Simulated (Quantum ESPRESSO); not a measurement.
Run report: LiMg$_{3}$, projected density-of-states run (part 1 of 2)

LiMg$_{3}$ (P1, 4 atoms in the cell), computed with Kohn-Sham DFT of a periodic cell, RPBE with D3, GBRV 1.5 LDA, no spin polarisation (Quantum ESPRESSO 7.5).

The structure derives from a Materials Project entry.

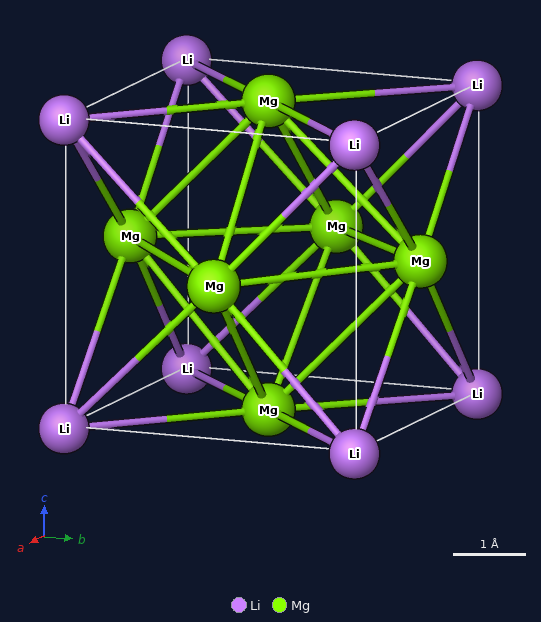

**Figure 1.** The structure (ball-and-stick view of the cell of the calculation, seen slightly off an axis). An atom can appear more than once, as a periodic image. Near neighbours in the periodic cell (some may lie outside the picture): Li has 12 Mg at 3.01 to 3.24 Å; Mg has 4 Li at 3.01 to 3.24 Å and 8 Mg at 2.98 to 3.26 Å.

### Input file
```
&CONTROL
  calculation = 'scf'
  prefix = 'pwscf'
  outdir = './tmp'
  pseudo_dir = './pseudo'
  tprnfor = .true.
  tstress = .true.
  disk_io = 'low'
/
&SYSTEM
  ibrav = 0
  nat = 4
  ntyp = 2
  ecutwfc = 45
  ecutrho = 360
  nbnd = 24
  input_dft = 'rpbe'
  occupations = 'smearing'
  smearing = 'fd'
  degauss = 0.00999582
  vdw_corr = 'grimme-d3'
  dftd3_version = 3
/
&ELECTRONS
  conv_thr = 8d-10
  electron_maxstep = 120
  mixing_beta = 0.5
  diagonalization = 'paro'
  mixing_mode = 'local-TF'
/
ATOMIC_SPECIES
Li     6.9400 li_lda_v1.4.uspp.F.UPF
Mg    24.3050 mg_lda_v1.4.uspp.F.UPF
CELL_PARAMETERS angstrom
   4.4110690000    0.0000000000    0.0000000000
   0.0000000000    4.4110690000    0.0000000000
   0.0000000000    0.0000000000    4.4110690000
ATOMIC_POSITIONS crystal
Li     0.9912616600    0.9902573700    0.9889179700
Mg     0.5043362700    0.4885640000    0.9969023900
Mg     0.4857634600    0.0039003800    0.5157753400
Mg     0.0186386100    0.5172782500    0.4984043000
K_POINTS automatic
6 6 6 0 0 0
```

### File pp_density.in
```
&INPUTPP
  prefix = 'pwscf'
  outdir = './tmp'
  filplot = 'density.dat'
  plot_num = 0
/
&PLOT
  nfile = 1
  filepp(1) = 'density.dat'
  iflag = 3
  output_format = 6
  fileout = 'density.cube'
/
```

### File pp_potential.in
```
&INPUTPP
  prefix = 'pwscf'
  outdir = './tmp'
  filplot = 'potential.dat'
  plot_num = 11
/
&PLOT
  nfile = 1
  filepp(1) = 'potential.dat'
  iflag = 3
  output_format = 6
  fileout = 'potential.cube'
/
```

### File nscf.in
```
&CONTROL
  calculation = 'nscf'
  prefix = 'pwscf'
  outdir = './tmp'
  pseudo_dir = './pseudo'
  disk_io = 'low'
/
&SYSTEM
  ibrav = 0
  nat = 4
  ntyp = 2
  ecutwfc = 45
  ecutrho = 360
  nbnd = 24
  input_dft = 'rpbe'
  occupations = 'tetrahedra_opt'
  vdw_corr = 'grimme-d3'
  dftd3_version = 3
/
&ELECTRONS
  conv_thr = 1d-08
  electron_maxstep = 120
  mixing_beta = 0.5
  diagonalization = 'paro'
  mixing_mode = 'local-TF'
/
ATOMIC_SPECIES
Li     6.9400 li_lda_v1.4.uspp.F.UPF
Mg    24.3050 mg_lda_v1.4.uspp.F.UPF
CELL_PARAMETERS angstrom
   4.4110690000    0.0000000000    0.0000000000
   0.0000000000    4.4110690000    0.0000000000
   0.0000000000    0.0000000000    4.4110690000
ATOMIC_POSITIONS crystal
Li     0.9912616600    0.9902573700    0.9889179700
Mg     0.5043362700    0.4885640000    0.9969023900
Mg     0.4857634600    0.0039003800    0.5157753400
Mg     0.0186386100    0.5172782500    0.4984043000
K_POINTS automatic
9 9 9 0 0 0
```

### File projwfc.in
```
&PROJWFC
  prefix = 'pwscf'
  outdir = './tmp'
  filpdos = 'p'
  Emin = -10
  Emax = 15
  DeltaE = 0.05
/
```

Machine: 1 thread of Intel Xeon (Sapphire Rapids), 16 GiB of memory available, shared host.

Launch command:
```bash
OMP_NUM_THREADS=1 pw.x -in pw.in > pw.out
OMP_NUM_THREADS=1 pp.x -in pp_density.in > pp_density.out
OMP_NUM_THREADS=1 pp.x -in pp_potential.in > pp_potential.out
OMP_NUM_THREADS=1 pw.x -in nscf.in > nscf.out
OMP_NUM_THREADS=1 projwfc.x -in projwfc.in > projwfc.out
```

### The program's output
```
This program is part of the open-source Quantum ESPRESSO suite
     for quantum simulation of materials; please cite
         "P. Giannozzi et al., J. Phys.:Condens. Matter 21 395502 (2009);
         "P. Giannozzi et al., J. Phys.:Condens. Matter 29 465901 (2017);
         "P. Giannozzi et al., J. Chem. Phys. 152 154105 (2020);
          URL
     in publications or presentations arising from this work. More details at

     IMPORTANT: XC functional enforced from input :
     Exchange-correlation= RPBE
                           (   1   4  44   4   0   0   0)
     Any further DFT definition will be discarded
     Please, verify this is what you really want

     G-vector sticks info
     --------------------
     sticks:   dense  smooth     PW     G-vecs:    dense   smooth      PW
     Sum        1993     989    293                66875    23583    3887

     Using Slab Decomposition

     bravais-lattice index     =            0
     lattice parameter (alat)  =       8.3357  a.u.
     unit-cell volume          =     579.1995 (a.u.)^3
     number of atoms/cell      =            4
     number of atomic types    =            2
     number of electrons       =        33.00
     number of Kohn-Sham states=           24
     kinetic-energy cutoff     =      45.0000  Ry
     charge density cutoff     =     360.0000  Ry
     scf convergence threshold =      8.0E-10
     mixing beta               =       0.5000
     number of iterations used =            8  local-TF  mixing
     Exchange-correlation= RPBE
                           (   1   4  44   4   0   0   0)

     celldm(1)=   8.335712  celldm(2)=   0.000000  celldm(3)=   0.000000
     celldm(4)=   0.000000  celldm(5)=   0.000000  celldm(6)=   0.000000

     crystal axes: (cart. coord. in units of alat)
               a(1) = (   1.000000   0.000000   0.000000 )
               a(2) = (   0.000000   1.000000   0.000000 )
               a(3) = (   0.000000   0.000000   1.000000 )

     reciprocal axes: (cart. coord. in units 2 pi/alat)
               b(1) = (  1.000000  0.000000  0.000000 )
               b(2) = (  0.000000  1.000000  0.000000 )
               b(3) = (  0.000000  0.000000  1.000000 )

     PseudoPot. # 1 for Li read from file:
     li_lda_v1.4.uspp.F.UPF
     Pseudo is Ultrasoft, Zval =  3.0
     Generated by new atomic code, or converted to UPF format
     Using radial grid of  751 points,  5 beta functions with:
                l(1) =   0
                l(2) =   0
                l(3) =   0
                l(4) =   1
                l(5) =   1
     Q(r) pseudized with 10 coefficients,  rinner =    1.150   1.150   1.150

     PseudoPot. # 2 for Mg read from file:
     mg_lda_v1.4.uspp.F.UPF
     Pseudo is Ultrasoft, Zval = 10.0
     Generated by new atomic code, or converted to UPF format
     Using radial grid of  821 points,  7 beta functions with:
                l(1) =   0
                l(2) =   0
                l(3) =   0
                l(4) =   1
                l(5) =   1
                l(6) =   2
                l(7) =   2
     Q(r) pseudized with  8 coefficients,  rinner =    1.200   1.200   1.200
                                                       1.200   1.200

     atomic species   valence    mass     pseudopotential
     Li                3.00     6.94000     Li( 1.00)
     Mg               10.00    24.30500     Mg( 1.00)

     No symmetry found

   Cartesian axes

     site n.     atom                  positions (alat units)
         1        Li     tau(   1) = (   0.9912617   0.9902574   0.9889180  )
         2        Mg     tau(   2) = (   0.5043363   0.4885640   0.9969024  )
         3        Mg     tau(   3) = (   0.4857635   0.0039004   0.5157753  )
         4        Mg     tau(   4) = (   0.0186386   0.5172783   0.4984043  )

     --------------------------------------------
     DFT-D3 Dispersion Correction (3-body terms):
     --------------------------------------------
       Reference C6 values for interpolation:

         atom   Coordination number   C6
         Li         0.000          2326.89
         Li         0.987           170.64
         Mg         0.000          1366.75
         Mg         0.963           902.54
         Mg         1.950           351.12

       Values used:

         atom   Coordination number  R0_AB[au]  C6      C8
         Li         8.230            3.303    170.64  12899.87
         Mg         8.856            3.292    351.12  31436.69
         Mg         8.793            3.292    351.12  31436.69
         Mg         8.795            3.292    351.12  31436.69

         Molecular C6 ( Ry / a.u.^6 ) =      4780.12

     number of k points=   112  Fermi-Dirac smearing, width (Ry)=  0.0100

     Number of k-points >= 100: set verbosity='high' to print them.

     Dense  grid:    66875 G-vectors     FFT dimensions: (  54,  54,  54)

     Smooth grid:    23583 G-vectors     FFT dimensions: (  36,  36,  36)

     Initial potential from superposition of free atoms

     starting charge      31.6486, renormalised to      33.0000
     Starting wfcs are   20 randomized atomic wfcs +    4 random wfcs

     Self-consistent Calculation

     iteration #  1     ecut=    45.00 Ry     beta= 0.50
     ParO style diagonalization
     ethr =  1.00E-02,  avg # of iterations =  7.8

     total energy              =    -391.65010639 Ry
     estimated scf accuracy    <       0.83352472 Ry

     iteration #  2     ecut=    45.00 Ry     beta= 0.50
     ParO style diagonalization
     ethr =  2.53E-03,  avg # of iterations =  2.3

     total energy              =    -391.42071449 Ry
     estimated scf accuracy    <       0.37778512 Ry

     iteration #  3     ecut=    45.00 Ry     beta= 0.50
     ParO style diagonalization
     ethr =  1.14E-03,  avg # of iterations =  5.9

     total energy              =    -391.46134225 Ry
     estimated scf accuracy    <       0.02844337 Ry

     iteration #  4     ecut=    45.00 Ry     beta= 0.50
     ParO style diagonalization
     ethr =  8.62E-05,  avg # of iterations =  4.7

     total energy              =    -391.46296949 Ry
     estimated scf accuracy    <       0.00125703 Ry

     iteration #  5     ecut=    45.00 Ry     beta= 0.50
     ParO style diagonalization
     ethr =  3.81E-06,  avg # of iterations =  5.7

     total energy              =    -391.46302625 Ry
     estimated scf accuracy    <       0.00017711 Ry

     iteration #  6     ecut=    45.00 Ry     beta= 0.50
     ParO style diagonalization
     ethr =  5.37E-07,  avg # of iterations =  5.7

     total energy              =    -391.46304726 Ry
     estimated scf accuracy    <       0.00000037 Ry

     iteration #  7     ecut=    45.00 Ry     beta= 0.50
     ParO style diagonalization
     ethr =  1.11E-09,  avg # of iterations =  6.1

     total energy              =    -391.46304727 Ry
     estimated scf accuracy    <       0.00000016 Ry

     iteration #  8     ecut=    45.00 Ry     beta= 0.50
     ParO style diagonalization
     ethr =  4.76E-10,  avg # of iterations =  4.4

     total energy              =    -391.46304728 Ry
     estimated scf accuracy    <       0.00000002 Ry

     iteration #  9     ecut=    45.00 Ry     beta= 0.50
     ParO style diagonalization
     ethr =  4.97E-11,  avg # of iterations =  4.4

     total energy              =    -391.46304728 Ry
     estimated scf accuracy    <          3.3E-09 Ry

     iteration # 10     ecut=    45.00 Ry     beta= 0.50
     ParO style diagonalization
     ethr =  1.00E-11,  avg # of iterations =  4.7

     End of self-consistent calculation

     Number of k-points >= 100: set verbosity='high' to print the bands.

     the Fermi energy is     4.6787 ev

!    total energy              =    -391.46304728 Ry
     estimated scf accuracy    <          5.4E-10 Ry
     smearing contrib. (-TS)   =      -0.00620248 Ry
     internal energy E=F+TS    =    -391.45684480 Ry

     The total energy is F=E-TS. E is the sum of the following terms:
     one-electron contribution =    -337.99578211 Ry
     hartree contribution      =     160.68067063 Ry
     xc contribution           =     -54.50732283 Ry
     ewald contribution        =    -159.51680403 Ry
     DFT-D3 Dispersion         =      -0.11760646 Ry

     convergence has been achieved in  10 iterations

     Forces acting on atoms (cartesian axes, Ry/au):

     atom    1 type  1   force =     0.00249490    0.00612626    0.00852179
     atom    2 type  2   force =     0.00115509    0.00517973    0.00587920
     atom    3 type  2   force =     0.01122907   -0.00078010   -0.01180258
     atom    4 type  2   force =    -0.01487906   -0.01052590   -0.00259842

     Total force =     0.028001     Total SCF correction =     0.000032

     Computing stress (Cartesian axis) and pressure

          total   stress  (Ry/bohr**3)                   (kbar)     P=       12.80
   0.00008319   0.00000677   0.00000156           12.24        1.00        0.23
   0.00000677   0.00009472   0.00000858            1.00       13.93        1.26
   0.00000156   0.00000858   0.00008316            0.23        1.26       12.23

=------------------------------------------------------------------------------=
   JOB DONE.
=------------------------------------------------------------------------------=
```

Time and hardware: the Quantum ESPRESSO run behind this (4 atoms in its input) took 7 min of wall time on one thread of Intel Xeon Platinum 8488C (Sapphire Rapids). The machine was shared, so the time is rough.
